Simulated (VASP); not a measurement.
## OsPd: pressure against volume, fitted and tested on a withheld row

System: OsPd, 1 Os and 1 Pd in the cell, space group P4/mmm. It takes the structure of COD entry 4334349, Pt (space group 225 there), with all of its atoms replaced by other elements, volume scaled by an estimate. From the study “OsPd: structure and properties in VASP”.

Method: r2SCAN; plane waves and PAW (Os, Pd); invented cell (VASP 6.6.1). Settings shared by all rows: PAW datasets (Os, Pd), PAW release PBE 64, 8×8×6 k-mesh, ENCUT 400 eV, ISMEAR 1, SIGMA 0.2 eV. The k-sampling is coarse for a metal, so the Fermi level, pressures and the shape of the cell carry errors. All values are for a static lattice at zero temperature.

Each row is one run; the cell is scaled evenly and the fractional positions agree within 0.0002.

The table, with one value held back:

```
volume (Å³/atom)  pressure (GPa)
          13.503           22.09
           13.79           13.88
          14.077            6.58
          14.364            0.10
          14.652               ?
          14.939          -10.72
          15.226          -15.20
```

Q: Fit the rows given and predict the pressure at volume = 14.652 Å³/atom.

**Law.** The bulk modulus is B = −dP/d ln V, and it changes with volume, so the pressure is fitted as a parabola in u = ln(V/14.364). In symbols, P = c0 + c1 u + c2 u², with pressure in GPa.

**Fit.** Least squares on 6 rows gives c0 = 0.085063, c1 = -307.22 and c2 = 781.554.

```csv
volume (Å³/atom),u,computed,fit,computed − fit
13.503,-0.061813,22.09,22.062,0.028
13.79,-0.040781,13.88,13.914,-0.034
14.077,-0.020183,6.58,6.604,-0.024
14.364,0,0.10,0.085,0.015
14.939,0.03925,-10.72,-10.769,0.049
15.226,0.058279,-15.20,-15.165,-0.035
```

At V = 14.364, where u = 0, the slope gives B = −dP/d ln V = 307 GPa. The fit crosses zero pressure at u = 2.8e-4, V = 14.37 Å³/atom.

Shape and fractional positions are held, so this modulus can lie above that of a cell free to relax.

**Prediction.** At volume = 14.652 Å³/atom, u = 0.019852, so the law predicts -5.706 GPa. The computed value is -5.62 GPa, 0.086 above the prediction (1.5 % of it). The row lies between fitted rows, so this is an interpolation. The miss is 2.6 times the rms residual of the fit, 0.033.

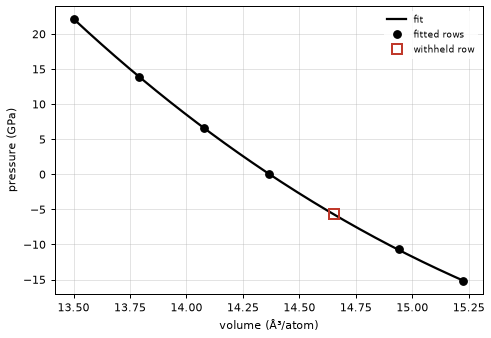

The rows, the fitted law and the withheld row.

Wall times in the study that this comes from, which may hold more runs than are used here (VASP, SCF, r2SCAN, OsPd, 2 atoms, k-mesh 8×8×6, cutoff 400 eV): 6 runs, 28 to 31 s each, on 1 MPI rank of Intel Xeon 6975P-C (Granite Rapids), shared host.

[Lines on the potential files, build, host, timing and source positions are cut from VASP's logs without a mark.]

[Logs are printed without paths, hosts, clocks, repeated set-up lines and the standing remarks that a program may print on its own settings, such as how far it seeks lower states.]

[Hosts, paths, dates, database ids (printed as entryN), source tags and the programs' standing remarks are cut or masked in the printed files.]

[A measured line is paired with the nearest computed mode of its activity, which favours agreement.]

[In band tables of VASP the shares of atoms and orbitals are scaled to a sum of 1 inside the atoms' spheres.]
